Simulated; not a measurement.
# ZrC: thermal expansion from first principles

ZrC, cubic, space group Fm3̄m (No. 225), a = 4.709 Å. Computed with PBE phonons from the program in the quasi-harmonic approximation.

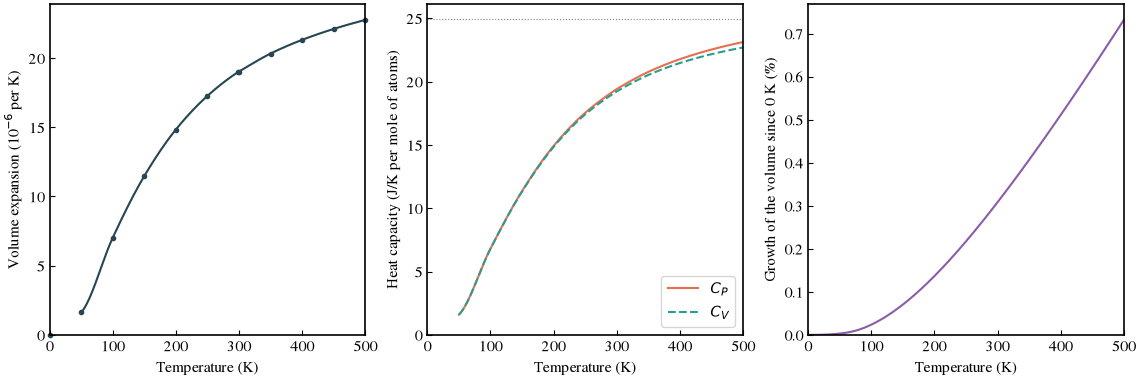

At 300 K the volume grows by 19.0 × 10⁻⁶ per kelvin, which is 6.3 × 10⁻⁶ for a length. At 500 K the heat capacity at constant pressure exceeds that at constant volume by 0.4 J/K per mole of atoms. From 0 to 500 K the volume grows by 0.73 % in all. These are quasi-harmonic values: phonons at several volumes, no other anharmonic effects.

Run time: 25 min on 4 threads of Arm Neoverse V2, shared host (DFPT phonons and thermal expansion, PBE, ZrC, 2 atoms, k-mesh 16×16×16, cutoff 487.2 eV, q-mesh 4×4×4).
